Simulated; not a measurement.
Geometry relaxation, with input and output: SnH6SO

SnH6SO, computed with RKS PBE0-D4/def2-SVP.

The input holds or restrains some coordinates. Figures and captions count atoms from 1; the log counts them from 0 in places.

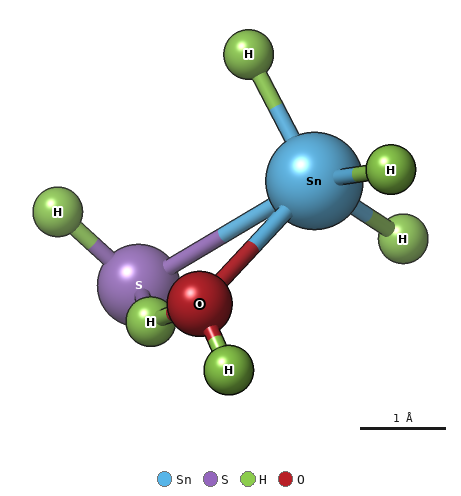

The input geometry (ball-and-stick view, seen at a tilt). Sticks mark near contacts.

## The input
```yaml
crystal:
  periodic: [false, false, false]
  atoms:
    - {symbol: Sn, position_ang: [-0.788000, 0.807700, 0.060800]}
    - {symbol: S, position_ang: [0.740200, -1.126000, 1.436500]}
    - {symbol: H, position_ang: [-1.352800, 1.459500, -1.404800]}
    - {symbol: H, position_ang: [-2.133500, 0.089300, 0.805400]}
    - {symbol: H, position_ang: [0.144700, 2.019800, 0.787900]}
    - {symbol: H, position_ang: [0.838800, -1.138400, -0.136700]}
    - {symbol: O, position_ang: [0.531000, -0.562200, -1.203700]}
    - {symbol: H, position_ang: [1.852300, -0.417700, 1.536400]}
    - {symbol: H, position_ang: [0.167300, -1.131900, -1.881900]}
basis:
  gaussian: {orbitals: def2-SVP}
hamiltonian: {xc: pbe0, dispersion: d4}
relax: {f_tol: 0.04, max_steps: 150, escape_saddle: false, constraints: [{distance: [0, 6]}, {distance: [1, 5]}, {distance: [0, 1]}, {distance: [5, 6]}]}
```

Machine: 4 threads of Arm Neoverse V2, 23 GiB of memory available, shared host.

Run as:
```bash
dft run in.yaml --threads 4 --pin off --events-out ev --progress --plain --max-ram 9574MiB
```

## Output
```
Functional definition: PBE0
  name "PBE0"
  cite "Adamo & Barone, J. Chem. Phys. 110, 6158 (1999) doi:10.1063/1.478522"
  cite "Perdew, Burke & Ernzerhof, Phys. Rev. Lett. 77, 3865 (1996) doi:10.1103/PhysRevLett.77.3865"
  parent pbe
  parameter a = 0.25
  parameter kappa = 0.804
  parameter beta = 0.06672455060314922
  exchange = (1 - a)*pbe_x(kappa = kappa, mu = beta*pi^2/3) + a*exact_x
  correlation = pbe_c(beta = beta)
1010 factors; integrals over basis functions are off by at most 3.8e-4 eV
mean field evaluation 1: about -18795.6600 eV, gradient 4.6e1 eV
mean field evaluation 2: about -18783.6127 eV, gradient 8.9e1 eV
mean field evaluation 4: about -18799.4539 eV, gradient 3.6e0 eV
mean field evaluation 8: about -18799.4926 eV, gradient 1.9e-2 eV
mean field -18799.49256939 eV, -690.8686091714 hartree, gradient 4.7e-5 eV, S^2 0.000000; 0 other end points of the search recorded, 0 dependent functions left out
the calculation of the forces begins
reference -18799.49259840 eV, -690.8686102375 hartree; 26, 26 occupied and 62, 62 virtual orbitals, 1010 factors
relax step   1: F+E_penalty+E_count = -18799.64695019 eV  Δ(F+E_penalty+E_count) = +0.000e0 eV  max|allowed force component| = 6.650e-1 eV/Å  Δτ_max = 0.0000 Å  (23 SCF iters, accepted)
  distance Sn 0 - O 6 held at 2.283713 Å   reaction = +1.0332e0 eV/Å
  distance S 1 - H 5 held at 1.576336 Å   reaction = -5.6727e-1 eV/Å
  distance Sn 0 - S 1 held at 2.822613 Å   reaction = +4.5073e-2 eV/Å
  distance H 5 - O 6 held at 1.251094 Å   reaction = +6.7082e-1 eV/Å
these checks for a lower state are left out or cut short: starts, cluster_reference, orbital_swaps, neighbouring_geometries, increment
1010 factors; integrals over basis functions are off by at most 4.2e-4 eV
mean field evaluation 16: about -18799.5096 eV, gradient 1.5e-1 eV
mean field -18799.51028190 eV, -690.8692600942 hartree, gradient 2.0e-5 eV, S^2 0.000000; 0 other end points of the search recorded, 0 dependent functions left out
the calculation of the forces begins
reference -18799.51031040 eV, -690.8692611416 hartree; 26, 26 occupied and 62, 62 virtual orbitals, 1010 factors
relax step   2: F+E_penalty+E_count = -18799.66481190 eV  Δ(F+E_penalty+E_count) = -1.786e-2 eV  max|allowed force component| = 2.155e-1 eV/Å  Δτ_max = 0.1625 Å  (27 SCF iters, accepted)
  distance Sn 0 - O 6 held at 2.283713 Å   reaction = +7.5684e-1 eV/Å
  distance S 1 - H 5 held at 1.576336 Å   reaction = -6.3574e-1 eV/Å
  distance Sn 0 - S 1 held at 2.822613 Å   reaction = -5.9123e-2 eV/Å
  distance H 5 - O 6 held at 1.251094 Å   reaction = +3.8110e-1 eV/Å
these checks for a lower state are left out or cut short: starts, cluster_reference, orbital_swaps, neighbouring_geometries, increment
1010 factors; integrals over basis functions are off by at most 4.0e-4 eV
mean field -18799.52581948 eV, -690.8698310896 hartree, gradient 1.8e-5 eV, S^2 0.000000; 0 other end points of the search recorded, 0 dependent functions left out
the calculation of the forces begins
reference -18799.52584844 eV, -690.8698321538 hartree; 26, 26 occupied and 62, 62 virtual orbitals, 1010 factors
relax step   3: F+E_penalty+E_count = -18799.67965175 eV  Δ(F+E_penalty+E_count) = -1.484e-2 eV  max|allowed force component| = 4.609e-1 eV/Å  Δτ_max = 0.1950 Å  (27 SCF iters, accepted)
  distance Sn 0 - O 6 held at 2.283713 Å   reaction = +8.9980e-1 eV/Å
  distance S 1 - H 5 held at 1.576336 Å   reaction = -6.0986e-1 eV/Å
  distance Sn 0 - S 1 held at 2.822613 Å   reaction = -1.6400e-1 eV/Å
  distance H 5 - O 6 held at 1.251094 Å   reaction = +4.0597e-1 eV/Å
these checks for a lower state are left out or cut short: starts, cluster_reference, orbital_swaps, neighbouring_geometries, increment
1010 factors; integrals over basis functions are off by at most 3.9e-4 eV
mean field evaluation 32: about -18799.5267 eV, gradient 2.3e-5 eV
mean field -18799.52672985 eV, -690.8698645452 hartree, gradient 1.3e-5 eV, S^2 0.000000; 0 other end points of the search recorded, 0 dependent functions left out
the calculation of the forces begins
reference -18799.52675878 eV, -690.8698656084 hartree; 26, 26 occupied and 62, 62 virtual orbitals, 1010 factors
relax step   4: F+E_penalty+E_count = -18799.68076920 eV  Δ(F+E_penalty+E_count) = -1.117e-3 eV  max|allowed force component| = 1.703e-1 eV/Å  Δτ_max = 0.1145 Å  (26 SCF iters, accepted)
  distance Sn 0 - O 6 held at 2.283713 Å   reaction = +9.1655e-1 eV/Å
  distance S 1 - H 5 held at 1.576336 Å   reaction = -5.9634e-1 eV/Å
  distance Sn 0 - S 1 held at 2.822613 Å   reaction = -6.7023e-2 eV/Å
  distance H 5 - O 6 held at 1.251094 Å   reaction = +5.1497e-1 eV/Å
these checks for a lower state are left out or cut short: starts, cluster_reference, orbital_swaps, neighbouring_geometries, increment
1010 factors; integrals over basis functions are off by at most 3.8e-4 eV
mean field -18799.49507034 eV, -690.8687010795 hartree, gradient 1.2e-5 eV, S^2 0.000000; 0 other end points of the search recorded, 0 dependent functions left out
the calculation of the forces begins
reference -18799.49509916 eV, -690.8687021388 hartree; 26, 26 occupied and 62, 62 virtual orbitals, 1010 factors
relax step   5: F+E_penalty+E_count = -18799.64954327 eV  Δ(F+E_penalty+E_count) = +3.123e-2 eV  max|allowed force component| = 4.768e-1 eV/Å  Δτ_max = 0.1576 Å  (27 SCF iters, rejected (line search))
  distance Sn 0 - O 6 held at 2.283713 Å   reaction = +9.0766e-1 eV/Å
  distance S 1 - H 5 held at 1.576336 Å   reaction = -6.2894e-1 eV/Å
  distance Sn 0 - S 1 held at 2.822613 Å   reaction = -7.6176e-2 eV/Å
  distance H 5 - O 6 held at 1.251094 Å   reaction = +2.0129e-1 eV/Å
these checks for a lower state are left out or cut short: starts, cluster_reference, orbital_swaps, neighbouring_geometries, increment
1010 factors; integrals over basis functions are off by at most 3.9e-4 eV
mean field -18799.53623383 eV, -690.8702138101 hartree, gradient 7.4e-5 eV, S^2 0.000000; 0 other end points of the search recorded, 0 dependent functions left out
the calculation of the forces begins
reference -18799.53626269 eV, -690.8702148706 hartree; 26, 26 occupied and 62, 62 virtual orbitals, 1010 factors
relax step   6: F+E_penalty+E_count = -18799.69034149 eV  Δ(F+E_penalty+E_count) = -9.572e-3 eV  max|allowed force component| = 2.360e-2 eV/Å  Δτ_max = 0.0788 Å  (24 SCF iters, accepted)
```

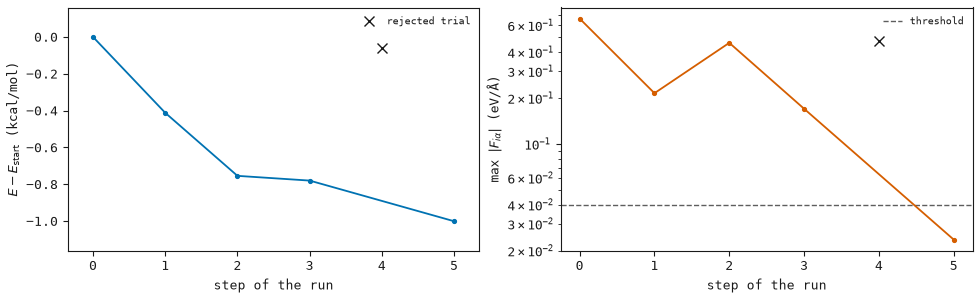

Progress of the restrained relaxation, step by step (the first geometry is step 0 here and step 1 in the log).

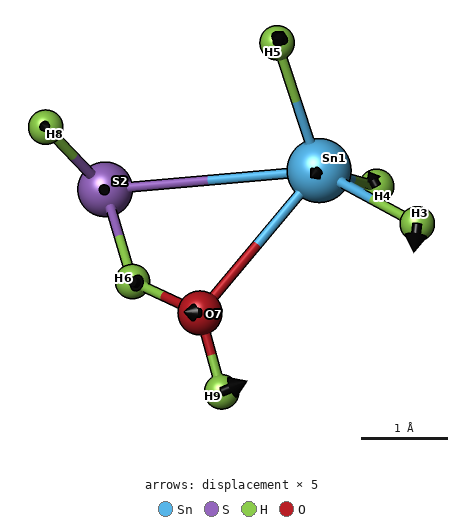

The starting structure with the displacements as black arrows, magnified 5 times (ball-and-stick view, seen at a tilt). The two geometries are laid on each other by the best rigid fit. The atom that moves furthest after the best rigid fit is H3 (0.072 Å). Largest moves by element: H 0.072 Å, O 0.046 Å, Sn 0.031 Å, S 0.019 Å. Distances before and after: Sn1–H3 1.701 → 1.731 Å, S2–H8 1.322 → 1.351 Å, Sn1–H5 1.693 → 1.707 Å, Sn1–H4 1.697 → 1.711 Å. Among the angles that change: Sn1–O7–H9 122.0° → 115.5°, H4–Sn1–H5 123.4° → 119.3°, S2–H6–O7 146.3° → 148.5°. After 5 geometry steps the energy has fallen by 1.00 kcal/mol. Largest force component: 0.67 eV/Å at the start, 0.024 eV/Å at the end. The line search rejected the trial step at point 4 (counted from 0) and went back. (Atoms are counted from 1 in the order of the input.)

```
  distance Sn 0 - O 6 held at 2.283713 Å   reaction = +9.0243e-1 eV/Å
  distance S 1 - H 5 held at 1.576336 Å   reaction = -5.9833e-1 eV/Å
  distance Sn 0 - S 1 held at 2.822613 Å   reaction = -7.4605e-2 eV/Å
  distance H 5 - O 6 held at 1.251094 Å   reaction = +4.5116e-1 eV/Å
1010 factors; integrals over basis functions are off by at most 3.9e-4 eV
mean field -18799.53623383 eV, -690.8702138101 hartree, gradient 7.4e-5 eV, S^2 0.000000; 1 other end points of the search recorded, 0 dependent functions left out
the calculation of the forces begins
reference -18799.53626269 eV, -690.8702148706 hartree; 26, 26 occupied and 62, 62 virtual orbitals, 1010 factors
Total energy: -18799.69037035 eV, -690.8758782224 hartree
Atom 0 at    -0.766116     0.793866     0.044745 Å, force     0.507900    -0.475521    -0.527569 eV/Å
Atom 1 at     0.736174    -1.140357     1.447972 Å, force     0.029273    -0.037806     0.641394 eV/Å
Atom 2 at    -1.346966     1.416032    -1.462358 Å, force    -0.010307     0.020184     0.003048 eV/Å
Atom 3 at    -2.114618     0.102405     0.838114 Å, force    -0.002273    -0.009327    -0.003788 eV/Å
Atom 4 at     0.119060     2.027504     0.824908 Å, force    -0.006311    -0.004055    -0.005101 eV/Å
Atom 5 at     0.800500    -1.152158    -0.127006 Å, force    -0.053900     0.203385    -0.981516 eV/Å
Atom 6 at     0.577084    -0.563268    -1.207992 Å, force    -0.438911     0.325392     0.892331 eV/Å
Atom 7 at     1.867734    -0.406998     1.533959 Å, force    -0.012683    -0.003347     0.004800 eV/Å
Atom 8 at     0.127147    -1.076926    -1.892442 Å, force    -0.012788    -0.018906    -0.023600 eV/Å
Dipole moment:    -0.172416     0.128352    -0.259417 e Å
```

## Trajectory as extended XYZ (Å, eV, eV/Å), 6 frames, from step=1 to step=6
```
9
Properties=species:S:1:pos:R:3:forces:R:3 step=1 energy=-18799.64695
Sn   -0.7880    0.8077    0.0608    0.7100  -0.7841  -0.5220
S     0.7402   -1.1260    1.4365   -0.5690  -0.5135   0.6528
H    -1.3528    1.4595   -1.4048   -0.1599   0.1540  -0.3891
H    -2.1335    0.0893    0.8054   -0.1061  -0.0444   0.1599
H     0.1447    2.0198    0.7879    0.0573   0.1215   0.1815
H     0.8388   -1.1384   -0.1367   -0.3044   0.3066  -1.0130
O     0.5310   -0.5622   -1.2037    0.0055   0.4952   1.1913
H     1.8523   -0.4177    1.5364    0.6650   0.4654   0.1087
H     0.1673   -1.1319   -1.8819   -0.2984  -0.2007  -0.3701
9
Properties=species:S:1:pos:R:3:forces:R:3 step=2 energy=-18799.66481
Sn   -0.7378    0.7856    0.0350    0.2532  -0.4290  -0.4811
S     0.7466   -1.1701    1.4274    0.0765   0.1223   0.6576
H    -1.3335    1.4501   -1.4682    0.0932  -0.0695   0.2155
H    -2.0691    0.0888    0.8684    0.0000   0.0813  -0.1454
H     0.1527    1.9912    0.8746   -0.0428  -0.0822  -0.1438
H     0.7950   -1.1652   -0.1481    0.0832   0.2258  -0.9717
O     0.5754   -0.5851   -1.2346   -0.5637   0.1973   0.7443
H     1.7632   -0.2824    1.5491    0.0057  -0.1948  -0.0307
H     0.1075   -1.1127   -1.9037    0.0948   0.1486   0.1552
9
Properties=species:S:1:pos:R:3:forces:R:3 step=3 energy=-18799.67965
Sn   -0.7830    0.7838    0.0348    0.6065  -0.3135  -0.5087
S     0.7469   -1.1240    1.4444    0.4059   0.1022   0.7033
H    -1.3519    1.4520   -1.4601   -0.0024  -0.0357   0.0156
H    -2.1453    0.1066    0.8196    0.0434  -0.0495  -0.0080
H     0.1258    1.9943    0.8301   -0.0608   0.0064  -0.0274
H     0.8111   -1.1326   -0.1306   -0.0362   0.1772  -0.9624
O     0.5682   -0.5647   -1.2186   -0.5242   0.2899   0.8387
H     1.9102   -0.4096    1.5642   -0.4609  -0.2073  -0.0791
H     0.1181   -1.1059   -1.8838    0.0288   0.0302   0.0278
9
Properties=species:S:1:pos:R:3:forces:R:3 step=4 energy=-18799.68077
Sn   -0.7712    0.7919    0.0572    0.5634  -0.4425  -0.5324
S     0.7286   -1.1501    1.4523    0.1487   0.0711   0.6385
H    -1.3307    1.3423   -1.4848   -0.0726   0.0937   0.0426
H    -2.1298    0.1273    0.8624    0.0371  -0.0081  -0.0099
H     0.1108    2.0459    0.8156   -0.0429  -0.0454  -0.0305
H     0.7901   -1.1528   -0.1229   -0.0445   0.1904  -1.0333
O     0.5903   -0.5447   -1.1978   -0.3940   0.3146   0.9902
H     1.8820   -0.4364    1.5163   -0.1703  -0.0764   0.0132
H     0.1299   -1.0232   -1.8984   -0.0249  -0.0975  -0.0783
9
Properties=species:S:1:pos:R:3:forces:R:3 step=5 energy=-18799.64954 accepted=F
Sn   -0.7524    0.8075    0.0102    0.4548  -0.6927  -0.3412
S     0.7069   -1.1628    1.4086    0.2385  -0.0935   0.7505
H    -1.4131    1.4700   -1.4432    0.0851  -0.0409  -0.0968
H    -2.0582    0.0817    0.8430   -0.0761   0.0537  -0.0498
H     0.1419    2.0260    0.7965    0.0450   0.0219  -0.0057
H     0.9056   -1.1423   -0.1550   -0.4489   0.2042  -0.8009
O     0.5862   -0.5726   -1.2221   -0.4186   0.6360   0.5347
H     1.8006   -0.3995    1.6122    0.0500  -0.0005   0.0623
H     0.0825   -1.1078   -1.8503    0.0700  -0.0882  -0.0530
9
Properties=species:S:1:pos:R:3:forces:R:3 step=6 energy=-18799.69034
Sn   -0.7661    0.7939    0.0447    0.5079  -0.4755  -0.5276
S     0.7362   -1.1404    1.4480    0.0293  -0.0378   0.6414
H    -1.3470    1.4160   -1.4624   -0.0103   0.0202   0.0030
H    -2.1146    0.1024    0.8381   -0.0023  -0.0093  -0.0038
H     0.1191    2.0275    0.8249   -0.0063  -0.0041  -0.0051
H     0.8005   -1.1522   -0.1270   -0.0539   0.2034  -0.9815
O     0.5771   -0.5633   -1.2080   -0.4389   0.3254   0.8923
H     1.8677   -0.4070    1.5340   -0.0127  -0.0033   0.0048
H     0.1271   -1.0769   -1.8924   -0.0128  -0.0189  -0.0236
```

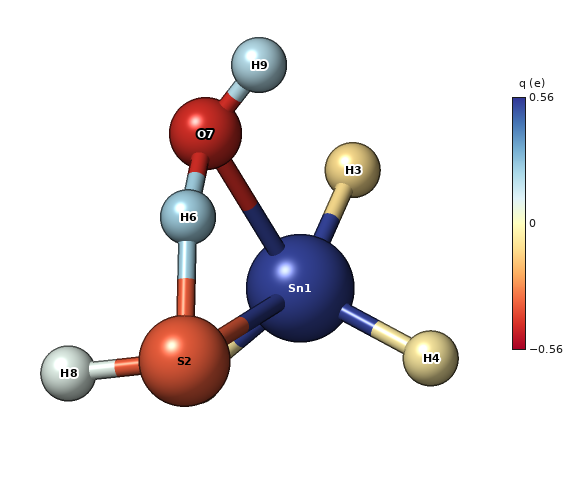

Mulliken charges, as the colour of each atom (ball-and-stick view, seen at a tilt; atoms are numbered from 1 in the order of the input; Mulliken charges depend strongly on the basis). By element: Sn +0.53, S −0.36, H −0.11 to +0.24 and O −0.45 e.

## Results in brief

| quantity | value |
| --- | --- |
| outcome | converged under the restraints of the input |
| total energy | −18799.6904 eV |
| mean-field energy | −18799.5363 eV |
| dispersion energy | −0.1541 eV |
| SCF solution under orbital rotations | stable |
| largest force (length of the vector) at the end, held atoms and coordinates included | 1.046 eV/Å |
| dipole moment | 1.62 D |
| wall time | 8 s (CPU time 27 s) |
| peak memory | 0.19 GiB |
